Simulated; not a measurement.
# Single-point calculation of AlInSb2

- system: AlInSb2 (Pm, 4 atoms in the cell)
- method: DFT PBEsol, scalar-relativistic, plane waves, PAW, no spin polarisation

The structure derives from a Materials Project entry. It belongs to a series of runs on one base structure; here: mode 4 (47.4 1/cm) frozen in, largest displacement +0.225 A. Figures and captions count atoms from 1; the log counts them from 0 in places.

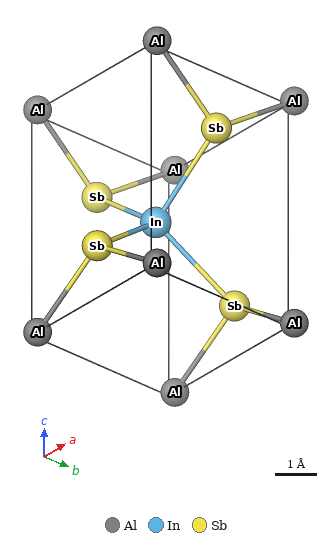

Fig. 1: The structure (ball-and-stick view of the cell of the calculation, set on other vectors, seen at an oblique angle). Near neighbours in the crystal (not all of them lie inside the picture): Al has 4 Sb at 2.68 to 2.71 Å; In has 4 Sb at 2.78 to 2.83 Å; Sb has 2 Al at 2.68 to 2.71 Å and 2 In at 2.78 to 2.83 Å.

Input:
```yaml
crystal:
  lattice:
    - [4.4775490545, 0.0, 0.0]
    - [0.0, 4.4775490545, 0.0]
    - [0.0, 0.0, 6.3307047623]
  atoms:
    - { symbol: Al, position: [0.0, 0.0502507057, 0.0] }
    - { symbol: In, position: [0.5, 0.4651599339, 0.5] }
    - { symbol: Sb, position: [0.0, 0.549454172, 0.233493342] }
    - { symbol: Sb, position: [0.5, -0.0277358297, 0.766506658] }
basis:
  ecutwfc: 420
kpoints:
  mp_grid: { grid: [8, 8, 6] }
hamiltonian:
  xc: pbesol
scf:
  occupations: { method: gaussian, width: 0.05 }
output:
  forces: true
  stress: true
  eigenvalues: true
  write_density: true
  write_potential: true
  elf: true
  volumetric_format: npy
```

Hardware: 2 threads of Intel Xeon @ 2.50GHz (Skylake/Cascade Lake), 189 GiB of memory available, shared host.

Launched with:
```bash
dft run input.yaml --threads 2 --pin off --max-ram 5120MiB --backend cpu --events-out ev --progress --plain --runs-dir out
```

Output:
```
Engine: dft, x86_64-unknown-linux-gnu
Pseudopotentials: kind: paw
Pseudopotential: Al, paw, valence charge 3, recommended cutoff 420 eV (normal), Al.paw
Pseudopotential: In, paw, valence charge 13, recommended cutoff 420 eV (normal), In.paw
Pseudopotential: Sb, paw, valence charge 15, recommended cutoff 420 eV (normal), Sb.paw
Functional definition: PBEsol
  exchange = pbesol_x
  correlation = pbesol_c
Crystal: 4 atoms, lattice volume = 126.921 Å³
Basis set: ecut = 420 eV, 2477 PW (Γ), exchange–correlation on 60×60×90 points (8 copies of the dense FFT grid, shifted against one another)
Bands: 28, of which v1, the nominal top of the filled ones, is band 23 counted from 1 (22 counted from 0)
Symmetry: 2 space group operations
Space group: Pm (ITA 6), of the structure as read, at distance tolerance 5.0e-5 Å
k-points: 130 of 384 (time reversal used)
Non-local potential: Al, projectors of the file, l = 0: 2, l = 1: 2, l = 2: 1
Non-local potential: In, projectors of the file, l = 0: 2, l = 1: 2, l = 2: 2, l = 3: 2
Non-local potential: Sb, projectors of the file, l = 0: 2, l = 1: 2, l = 2: 2, l = 3: 2
PAW form: soft (Blöchl's): semilocal exchange-correlation on the pseudo side does not see the compensation charge
PAW frozen core: Al, regenerated for the run's functional, and the local potential with it (the file was generated under x = pbe(κ = 0.804, μ = 0.2195149727645171), c = pbe(β = 0.06672455060314922))
PAW frozen core: In, regenerated for the run's functional, and the local potential with it (the file was generated under x = pbe(κ = 0.804, μ = 0.2195149727645171), c = pbe(β = 0.06672455060314922))
PAW frozen core: Sb, regenerated for the run's functional, and the local potential with it (the file was generated under x = pbe(κ = 0.804, μ = 0.2195149727645171), c = pbe(β = 0.06672455060314922))
PAW one-centre angular grid: Al, 110 points (default); XC on 64 Gauss nodes
PAW one-centre angular grid: In, 590 points (default); XC on 64 Gauss nodes
PAW one-centre angular grid: Sb, 590 points (default); XC on 64 Gauss nodes
Initial density: superposition of atomic densities (neutral atoms: chi_scale 0, normalization atom), corrected by the library's trained network
Initial wavefunctions: pseudopotential atomic-orbital guess
Functional: x = pbesol(κ = 0.804, μ = 0.12345679012345678), c = pbesol(β = 0.046)
SCF iter   1: F=—  HF=-18866.444393 eV  |F-HF|=—  |Δ(HF+E_count)|=         —  Δρ=3.09e-3  dr2=1.87e-2  ethr=1.77e-3  ⟨swp⟩=7.4  Hψ=17502  notcnv=0
preconditioner: auto → Resta (q_TF=auto, 2.304 Å⁻¹)  ε∞=3.2  [insulator: Δε(μ)=0.389 eV  Ē_g=11.240 eV  σ=0.050 eV  W_gap=1.00  n_scr=28 (ndim 8)  ℏωp=16.8 eV  f_vac=0.047  D(μ)=0.00/eV (n_scr^D=0)  ε∞_Penn≈3.2]
SCF iter   2: F=—  HF=-18866.436748 eV  |F-HF|=—  |Δ(HF+E_count)|=   7.64e-3  Δρ=1.83e-3  dr2=5.79e-3  ethr=4.07e-5  ⟨swp⟩=2.2  Hψ=5923  notcnv=0  defer=3
SCF iter   3: F=—  HF=-18866.435963 eV  |F-HF|=—  |Δ(HF+E_count)|=   7.85e-4  Δρ=7.63e-4  dr2=5.95e-4  ethr=1.26e-5  ⟨swp⟩=2.0  Hψ=6504  notcnv=0  defer=3
SCF iter   4: F=—  HF=-18866.435710 eV  |F-HF|=—  |Δ(HF+E_count)|=   2.53e-4  Δρ=2.38e-4  dr2=1.01e-4  ethr=1.29e-6  ⟨swp⟩=2.0  Hψ=6499  notcnv=0  defer=3
SCF iter   5: F=—  HF=-18866.435757 eV  |F-HF|=—  |Δ(HF+E_count)|=   4.72e-5  Δρ=1.03e-4  dr2=1.16e-5  ethr=2.19e-7  ⟨swp⟩=2.0  Hψ=6501  notcnv=0  defer=3
SCF iter   6: F=—  HF=-18866.435757 eV  |F-HF|=—  |Δ(HF+E_count)|=   7.30e-8  Δρ=2.17e-5  dr2=8.58e-7  ethr=2.52e-8  ⟨swp⟩=2.0  Hψ=6503  notcnv=0  defer=5
SCF iter   7: F=-18866.435757 eV  HF=-18866.435757 eV  |F-HF|=5.49e-8  |Δ(HF+E_count)|=   3.30e-7  Δρ=4.55e-6  dr2=3.08e-8  ethr=2.17e-10  ⟨swp⟩=12.2  Hψ=28395  notcnv=0
SCF 1 converged in 7 iterations: F = -18866.435757 eV  dr2 = 3.08e-8
  greatest PAW one-centre occupation: 0.996 electrons in one spin orbital (limit 2), on the Sb atom at site 3 (counted from 0), in its partial waves of l = 2
SCF converged after 7 iterations
Free energy (F): -18866.435757 eV
Harris-Foulkes:  -18866.435757 eV  (|F-HF|=5.49e-8)
Internal energy: -18866.435757 eV  (E = F + TS)
E sigma→0 (E₀):  -18866.435757 eV
Fermi energy:    6.929425 eV
--- Per-component energies (eV) ---
  E_band       = -476.002401
  E_kinetic    = 680.614245
  E_local      = -5266.928524  (includes V_loc(G=0)·N_el)
  E_nonlocal   = 1108.818860
  E_hartree    = 2310.977319
  E_xc         = -526.422602
  E_vxc        = -320.596188  (∫ρ·V_xc dr)
  E_paw        = -13540.858905  (= ΣΔE_a)
  E_vpaw       = -1299.862313  (= ΣTr[D̂ρ^β])
  E_aug_tail   = 0.000019  (compensation charges beyond the density's cutoff)
  E_ewald      = -3633.554925
  E_core_change = 0.918756  (= ΣΔE_core)
  E_smearing   = -0.000000  (= −TS)
  E_closure    = 0.000000  (closes the sum)
  Σ components = -18866.435757   (vs F -18866.435757, Δ=0.00e0)
--- Forces (eV/Å), atoms counted from 1 ---
  atom   1  Al    -0.00000000    -0.07136804    -0.13108123
  atom   2  In    -0.00000000     0.17618174    -0.18492870
  atom   3  Sb     0.00000000    -0.25886138     0.14947993
  atom   4  Sb     0.00000000     0.15404926     0.16652768
  max |Σ_I F_I| component: 2.32e-6 eV/Å
--- Stress (GPa, compression-positive) ---
       -0.712383       0.000000      -0.000000
        0.000000      -0.111383      -0.294298
       -0.000000      -0.294297      -0.336166
  P = ⅓ Tr σ = -0.3866 GPa (-3.866 kbar)
--- Band table (eV; the first three rows and the last of 130) ---
  k-point 0: bands = ["-21.7279", "-21.7094", "-21.7029", "-21.6988", "-21.6984", "-21.6908", "-21.6856", "-21.6851", "-21.6794", "-21.6774", "-7.8004", "-7.7444", "-7.7323", "-7.6878", "-7.6774", "-4.0474", "-2.1003", "0.9523", "4.3687", "4.4068", "6.3705", "6.5503", "6.7352", "7.1236", "7.9089", "8.0766", "9.6158", "9.6591"]
  k-point 1: bands = ["-21.7279", "-21.7094", "-21.7028", "-21.6989", "-21.6985", "-21.6908", "-21.6856", "-21.6852", "-21.6794", "-21.6774", "-7.8007", "-7.7445", "-7.7324", "-7.6875", "-7.6774", "-3.9636", "-2.3357", "1.2973", "4.4519", "4.4977", "5.5543", "6.2204", "6.4509", "7.6967", "8.0822", "8.3791", "9.4239", "10.0575"]
  k-point 2: bands = ["-21.7279", "-21.7094", "-21.7026", "-21.6989", "-21.6987", "-21.6908", "-21.6856", "-21.6852", "-21.6794", "-21.6774", "-7.8015", "-7.7447", "-7.7326", "-7.6869", "-7.6774", "-3.7174", "-2.8263", "2.1055", "4.3565", "4.7226", "4.7546", "5.7586", "5.8951", "7.8831", "8.3774", "8.9951", "9.2893", "10.9554"]
  k-point 129: bands = ["-21.7272", "-21.7069", "-21.7020", "-21.7011", "-21.6952", "-21.6909", "-21.6868", "-21.6826", "-21.6788", "-21.6772", "-7.7974", "-7.7803", "-7.7075", "-7.6974", "-7.6752", "-2.0739", "-2.0725", "1.0970", "1.1876", "3.5643", "3.7704", "3.9281", "3.9517", "10.0510", "10.1621", "10.7712", "10.8505", "10.9224"]
```

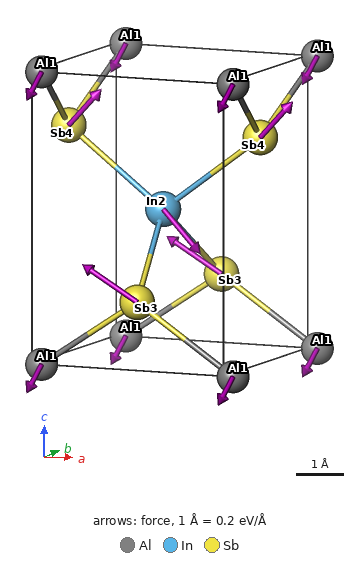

Fig. 2: Forces on the atoms as pink arrows (ball-and-stick view of the cell of the calculation, set on other vectors, seen slightly off an axis; atoms are numbered from 1 in the order of the input). The largest act on Sb3 (0.30 eV/Å); In2 (0.26 eV/Å); Sb4 (0.23 eV/Å); Al1 (0.15 eV/Å). The geometry is not a stationary point of this energy.

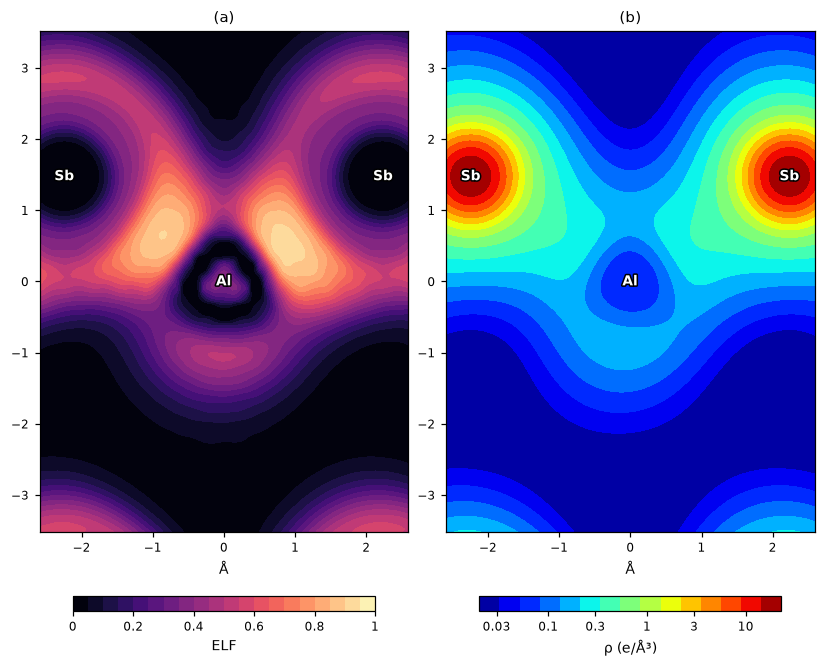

Fig. 3: (a) electron localisation function; (b) valence charge density (pseudo) on the (010) plane of the conventional cell. The section cuts through Al and Sb sites. Al–Sb (2.68 Å): ρ is about 0.4 e/Å³ halfway; the ELF peaks at about 0.90 between the atoms, as expected for localised, shared-pair bonding. Away from the nuclei the density in this plane falls to 0.01 e/Å³ at its lowest. In a PAW calculation such maps are meaningful between the atoms, not at the nuclei.

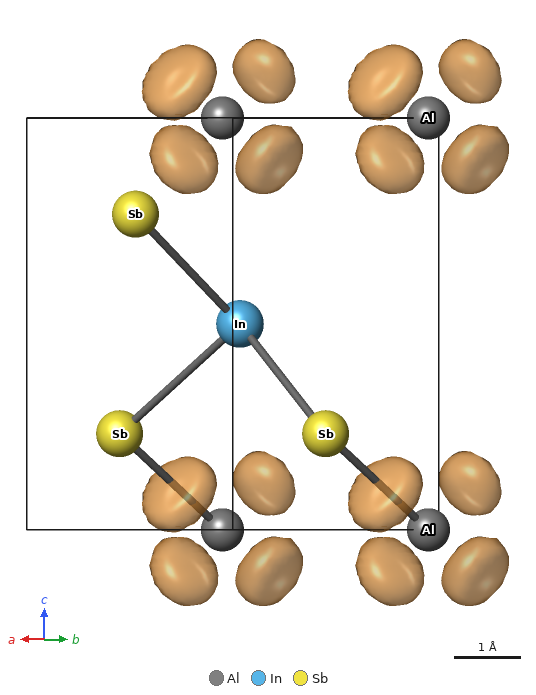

Fig. 4: Isosurface of the ELF at 0.8 (orange), seen along [110]. Only the valence region is drawn (cores and ρ < 0.01 e/Å³ removed). Sticks mark near contacts. The outline is the cell set on symmetry axes. Values along the shortest contacts: Al–Sb (2.68 Å): the ELF peaks at about 0.90 between the atoms, which marks a covalent bond. In–Sb (2.78 Å): the ELF is about 0.60 at the midpoint.

Summary:

| quantity | value |
| --- | --- |
| outcome | converged |
| space group (tolerance 0.01 Å) | Pm (6) |
| electrons treated | 46 |
| free energy | −18866.4358 eV |
| Fermi energy | 6.929 eV |
| gap on the k-point mesh | 0.39 eV |
| pressure | −0.39 GPa |
| largest force (length of the vector) | 0.299 eV/Å |
| wall time | 59 s (CPU time 99 s) |
| peak memory | 0.65 GiB |
